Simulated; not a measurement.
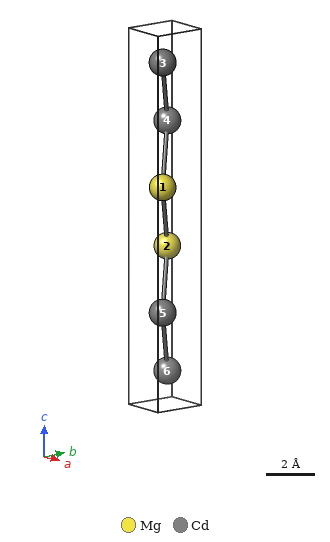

Fig. 1: The structure as given in the input (ball-and-stick view of the cell of the calculation, seen slightly off an axis; atoms are numbered from 1 in the order of the input). An atom can appear more than once, as a periodic image.

## Single-point calculation of MgCd₂

- system: MgCd₂ (P-3m1, 6 atoms in the cell)
- method: DFT PBEsol, scalar-relativistic, plane waves, PAW, no spin polarisation

The structure derives from a Materials Project entry. Figures and captions count atoms from 1; the log counts them from 0 in places.

**What the program printed**
```
Engine: dft, aarch64-unknown-linux-gnu
Pseudopotentials: kind: paw
Pseudopotential: Mg, paw, valence charge 10, recommended cutoff 420 eV (normal), Mg.paw
Pseudopotential: Cd, paw, valence charge 20, recommended cutoff 420 eV (normal), Cd.paw
Functional definition: PBEsol
  exchange = pbesol_x
  correlation = pbesol_c
Crystal: 6 atoms, lattice volume = 135.627 Å³
Basis set: ecut = 420 eV, 2633 PW (Γ), exchange–correlation on 48×48×216 points (8 copies of the dense FFT grid, shifted against one another)
Bands: 60, of which v1, the nominal top of the filled ones, is band 50 counted from 1 (49 counted from 0)
Symmetry: 12 space group operations
Space group: P-3m1 (ITA 164), of the structure as read, at distance tolerance 5.1e-5 Å
k-points: 38 of 288
Non-local potential: Mg, projectors of the file, l = 0: 3, l = 1: 2, l = 2: 1
Non-local potential: Cd, projectors of the file, l = 0: 3, l = 1: 2, l = 2: 2, l = 3: 1
PAW form: soft (Blöchl's): semilocal exchange-correlation on the pseudo side does not see the compensation charge
PAW frozen core: Mg, regenerated for the run's functional, and the local potential with it (the file was generated under x = pbe(κ = 0.804, μ = 0.2195149727645171), c = pbe(β = 0.06672455060314922))
PAW frozen core: Cd, regenerated for the run's functional, and the local potential with it (the file was generated under x = pbe(κ = 0.804, μ = 0.2195149727645171), c = pbe(β = 0.06672455060314922))
PAW one-centre angular grid: Mg, 110 points (default); XC on 64 Gauss nodes
PAW one-centre angular grid: Cd, 590 points (default); XC on 64 Gauss nodes
Initial density: superposition of atomic densities (neutral atoms: chi_scale 0, normalization atom), corrected by the library's trained network
Initial wavefunctions: pseudopotential atomic-orbital guess
Functional: x = pbesol(κ = 0.804, μ = 0.12345679012345678), c = pbesol(β = 0.046)
SCF iter   1: F=—  HF=-36560.280069 eV  |F-HF|=—  |Δ(HF+E_count)|=         —  Δρ=4.93e-3  dr2=3.79e-2  ethr=1.77e-3  ⟨swp⟩=7.0  Hψ=8083  notcnv=0  defer=30
preconditioner: auto → Kerker (q_TF=auto, 2.593 Å⁻¹)  [metal: Δε(μ)=0.043 eV  Ē_g=11.529 eV  σ=0.050 eV  W_gap=0.45  n_scr=42 (ndim 8)  ℏωp=23.0 eV  f_vac=0.000  D(μ)=3.84/eV (n_scr^D=10)]
SCF iter   2: F=—  HF=-36560.271625 eV  |F-HF|=—  |Δ(HF+E_count)|=   8.44e-3  Δρ=1.50e-3  dr2=7.29e-3  ethr=3.79e-5  ⟨swp⟩=2.0  Hψ=3634  notcnv=0  defer=102
SCF iter   3: F=—  HF=-36560.270438 eV  |F-HF|=—  |Δ(HF+E_count)|=   1.19e-3  Δρ=5.30e-4  dr2=1.62e-3  ethr=7.29e-6  ⟨swp⟩=2.4  Hψ=3022  notcnv=0  defer=102
SCF iter   4: F=—  HF=-36560.270236 eV  |F-HF|=—  |Δ(HF+E_count)|=   2.02e-4  Δρ=1.26e-4  dr2=1.14e-4  ethr=1.62e-6  ⟨swp⟩=1.7  Hψ=2202  notcnv=0  defer=102
SCF iter   5: F=—  HF=-36560.270220 eV  |F-HF|=—  |Δ(HF+E_count)|=   1.63e-5  Δρ=4.86e-5  dr2=8.11e-6  ethr=1.14e-7  ⟨swp⟩=1.7  Hψ=2204  notcnv=0  defer=102
SCF iter   6: F=—  HF=-36560.270254 eV  |F-HF|=—  |Δ(HF+E_count)|=   3.42e-5  Δρ=1.50e-5  dr2=4.36e-7  ethr=8.11e-9  ⟨swp⟩=2.0  Hψ=3647  notcnv=0  defer=102
SCF iter   7: F=-36560.270254 eV  HF=-36560.270254 eV  |F-HF|=2.09e-8  |Δ(HF+E_count)|=   4.04e-8  Δρ=3.39e-6  dr2=3.70e-8  ethr=1.00e-10  ⟨swp⟩=9.4  Hψ=9837  notcnv=0
SCF 1 converged in 7 iterations: F = -36560.270254 eV  dr2 = 3.70e-8
  greatest PAW one-centre occupation: 1.000 electrons in one spin orbital (limit 2), on the Cd atom at site 4 (counted from 0), in its partial waves of l = 0
SCF converged after 7 iterations
Free energy (F): -36560.270254 eV
Harris-Foulkes:  -36560.270254 eV  (|F-HF|=2.09e-8)
Internal energy: -36560.265071 eV  (E = F + TS)
E sigma→0 (E₀):  -36560.267662 eV
Entropy (-TS):   -0.005184 eV (-0.864 meV/atom)
Fermi energy:    11.068500 eV
--- Per-component energies (eV) ---
  E_band       = -2459.450378
  E_kinetic    = 2167.295074
  E_local      = -20755.095769  (includes V_loc(G=0)·N_el)
  E_nonlocal   = 333.719552
  E_hartree    = 9479.059894
  E_xc         = -758.309293
  E_vxc        = -957.374775  (∫ρ·V_xc dr)
  E_paw        = -16613.665900  (= ΣΔE_a)
  E_vpaw       = -2206.115569  (= ΣTr[D̂ρ^β])
  E_aug_tail   = 0.000043  (compensation charges beyond the density's cutoff)
  E_ewald      = -10414.754234
  E_core_change = 1.485563  (= ΣΔE_core)
  E_smearing   = -0.005184  (= −TS)
  E_closure    = 0.000000  (closes the sum)
  Σ components = -36560.270254   (vs F -36560.270254, Δ=0.00e0)
--- Forces (eV/Å), atoms counted from 1 ---
  atom   1  Mg     0.00000000     0.00000000     0.06847523
  atom   2  Mg    -0.00000000     0.00000000    -0.06847523
  atom   3  Cd    -0.00000000    -0.00000000    -0.03223228
  atom   4  Cd     0.00000000     0.00000000     0.01317930
  atom   5  Cd     0.00000000     0.00000000    -0.01317930
  atom   6  Cd     0.00000000     0.00000000     0.03223228
  max |Σ_I F_I| component: 1.85e-17 eV/Å
--- Stress (GPa, compression-positive) ---
       -2.328988       0.000000       0.000000
        0.000000      -2.328988      -0.000000
        0.000000      -0.000000      -3.755352
  P = ⅓ Tr σ = -2.8044 GPa (-28.044 kbar)
--- Band table (eV; the first three rows and the last of 38) ---
  k-point 0: bands = ["-91.8025", "-91.8017", "-91.7729", "-91.7729", "-64.7078", "-64.7068", "-52.8876", "-52.8763", "-52.8685", "-52.8685", "-52.8668", "-52.8668", "-52.8514", "-52.8510", "-52.8359", "-52.8359", "-52.8359", "-52.8359", "-31.6625", "-31.6495", "-31.6297", "-31.6297", "-31.6282", "-31.6282", "1.5463", "1.6524", "1.7628", "1.8393", "2.0110", "2.0110", "2.0295", "2.0295", "2.0743", "2.0743", "2.0889", "2.0889", "2.4015", "2.4015", "2.5118", "2.5118", "2.6107", "2.6107", "2.6463", "2.6728", "2.6728", "3.3289", "3.9870", "5.6720", "5.7125", "8.6790", "9.0800", "13.0299", "13.3894", "18.0912", "18.7602", "22.9874", "22.9874", "23.1111", "23.1111", "23.5690"]
  k-point 1: bands = ["-91.8025", "-91.8017", "-91.7729", "-91.7729", "-64.7078", "-64.7068", "-52.8876", "-52.8763", "-52.8685", "-52.8685", "-52.8668", "-52.8668", "-52.8514", "-52.8510", "-52.8359", "-52.8359", "-52.8359", "-52.8359", "-31.6625", "-31.6495", "-31.6297", "-31.6297", "-31.6282", "-31.6282", "1.5463", "1.6526", "1.7625", "1.8396", "2.0110", "2.0110", "2.0295", "2.0295", "2.0744", "2.0744", "2.0889", "2.0889", "2.4015", "2.4015", "2.5118", "2.5118", "2.6107", "2.6107", "2.6643", "2.6728", "2.6728", "3.2241", "4.3540", "4.7799", "7.0240", "7.2217", "10.7862", "11.0504", "15.7064", "15.7343", "20.7387", "21.9134", "22.9795", "22.9795", "23.1257", "23.1257"]
  k-point 2: bands = ["-91.8023", "-91.8016", "-91.7728", "-91.7728", "-64.7076", "-64.7066", "-52.8872", "-52.8764", "-52.8703", "-52.8690", "-52.8688", "-52.8673", "-52.8512", "-52.8509", "-52.8378", "-52.8378", "-52.8364", "-52.8364", "-31.6621", "-31.6495", "-31.6318", "-31.6303", "-31.6303", "-31.6287", "1.5965", "1.7020", "1.8090", "1.8701", "1.9969", "2.0088", "2.0556", "2.0587", "2.0728", "2.0756", "2.1218", "2.1358", "2.3547", "2.3850", "2.4421", "2.5016", "2.5383", "2.6021", "2.6074", "2.6757", "2.8120", "3.4941", "4.1536", "5.8280", "5.8857", "8.8819", "9.1952", "13.1845", "13.5197", "18.2233", "18.8728", "20.8014", "21.6241", "21.8998", "21.9663", "22.7768"]
  k-point 37: bands = ["-91.7999", "-91.7999", "-91.7707", "-91.7707", "-64.7042", "-64.7042", "-52.8896", "-52.8892", "-52.8892", "-52.8868", "-52.8771", "-52.8771", "-52.8564", "-52.8564", "-52.8561", "-52.8561", "-52.8488", "-52.8488", "-31.6549", "-31.6549", "-31.6530", "-31.6498", "-31.6481", "-31.6481", "1.7366", "1.8421", "1.8421", "1.9406", "1.9951", "1.9951", "2.1023", "2.1323", "2.1323", "2.2186", "2.2186", "2.2257", "2.2291", "2.3371", "2.3558", "2.5114", "2.5632", "2.5632", "2.6709", "2.6709", "10.4771", "10.4771", "10.7469", "10.7469", "10.8839", "11.1578", "11.6112", "11.6112", "12.2789", "12.2789", "12.3075", "12.3726", "14.0905", "14.0905", "14.5474", "14.5950"]
--- Bader charges: 6 sites ---
  site symbol  charge [e]  shift [e]
     0     Mg      0.3289     0.0000
     1     Mg      0.3289     0.0000
     2     Cd     -0.0080     0.0000
     3     Cd     -0.3209     0.0000
     4     Cd     -0.3209     0.0000
     5     Cd     -0.0080     0.0000
  estimated error of the sums over rays = 2.0e-4 e
```

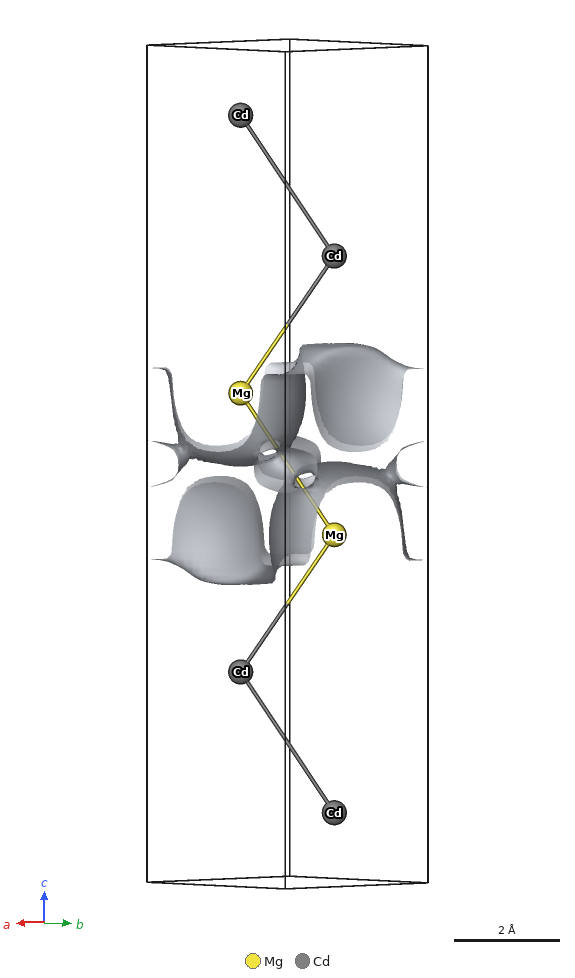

Fig. 2: Isosurface of the ELF at 0.45 (grey), seen at an oblique angle. Only the valence region is drawn (cores and ρ < 0.01 e/Å³ removed). Sticks mark near contacts. The outline is the cell set on symmetry axes. Along the contacts the grid gives the following. Mg–Mg (3.12 Å): the ELF peaks at about 0.60 between the atoms. Cd–Cd (3.12 Å): the ELF is about 0.20 at the midpoint (no localised pair between them). Core electrons are frozen (PAW), so the fields are smoothed inside the atomic spheres.

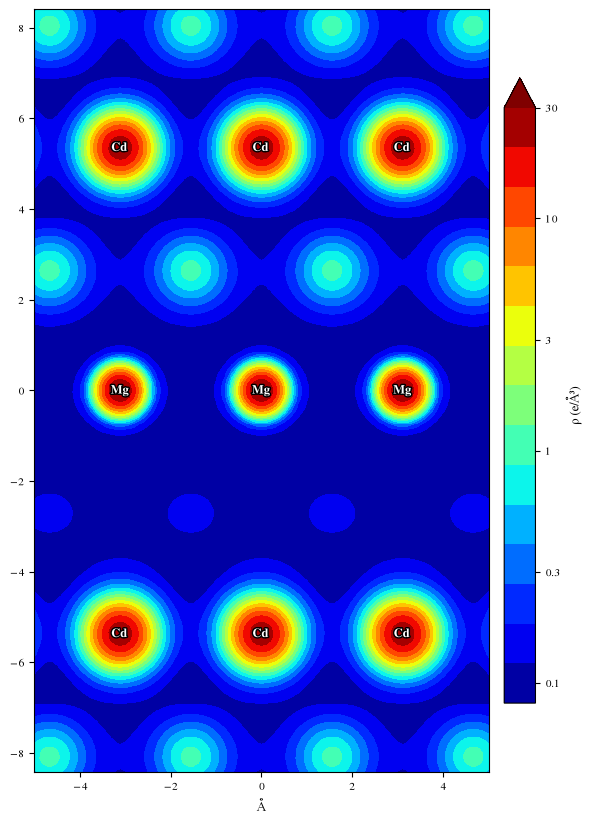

Fig. 3: Valence charge density (pseudo) on the (100) plane of the conventional cell. Mg–Mg (3.12 Å): ρ at the midpoint is about 0.1 e/Å³. Cd–Cd (3.12 Å): the density is about 0.16 e/Å³ at the midpoint. Away from the nuclei the density in this plane falls to 0.08 e/Å³ at its lowest.

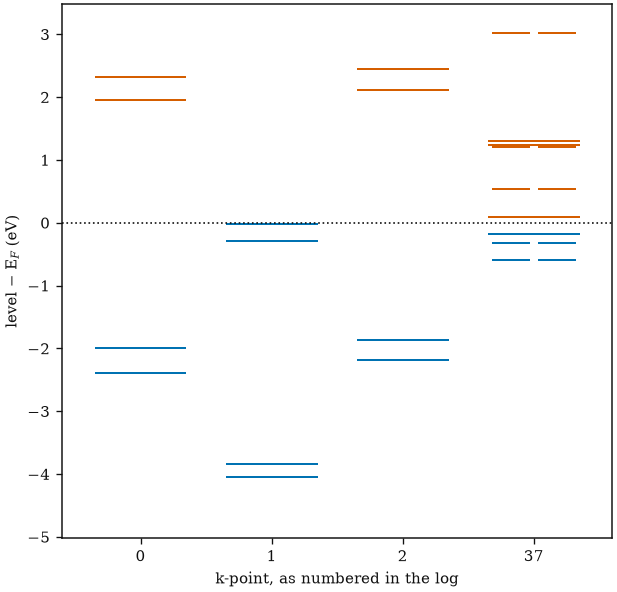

Fig. 4: Kohn–Sham levels near the Fermi level (dotted) at the few k-points that the log prints; levels within 0.02 eV of each other stand side by side. The system is metallic on the full mesh.

This output came from the following input.

**Input**
```yaml
crystal:
  lattice:
    - [3.116316154, 0.0, 0.0]
    - [-1.558158077, 2.6988089556, 0.0]
    - [0.0, 0.0, 16.126172]
  atoms:
    - { symbol: Mg, position: [0.66666667, 0.33333333, 0.58447] }
    - { symbol: Mg, position: [0.33333333, 0.66666667, 0.41553] }
    - { symbol: Cd, position: [0.66666667, 0.33333333, 0.916476] }
    - { symbol: Cd, position: [0.33333333, 0.66666667, 0.748552] }
    - { symbol: Cd, position: [0.66666667, 0.33333333, 0.251448] }
    - { symbol: Cd, position: [0.33333333, 0.66666667, 0.083524] }
basis:
  ecutwfc: 420
  fft_grid_basis: typed
kpoints:
  mp_grid: { grid: [12, 12, 2] }
hamiltonian:
  xc: pbesol
  pseudopotentials: { kind: paw }
scf:
  occupations: { method: gaussian, width: 0.05 }
output:
  forces: true
  stress: true
  eigenvalues: true
  bader: true
  write_density: true
  volumetric_format: npy
  elf: true
```

Command:
```bash
dft run input.yaml --threads 2 --pin off --max-ram 4096MiB --backend cpu --events-out ev --progress --plain --runs-dir out
```

**Results in brief**

```json
{"quantity": "outcome", "value": "converged"}
{"quantity": "space group (tolerance 0.01 Å)", "value": "P-3m1 (164)"}
{"quantity": "electrons treated", "value": "100"}
{"quantity": "free energy", "value": "−36560.2703 eV"}
{"quantity": "Fermi energy", "value": "11.069 eV"}
{"quantity": "gap on the k-point mesh", "value": "none (metallic)"}
{"quantity": "pressure", "value": "−2.80 GPa"}
{"quantity": "largest force (length of the vector)", "value": "0.068 eV/Å"}
{"quantity": "hardware", "value": "2 threads of Arm Neoverse N1, 98 GiB of memory available, shared host"}
{"quantity": "wall time", "value": "30 s (CPU time 58 s)"}
{"quantity": "peak memory", "value": "0.53 GiB"}
```
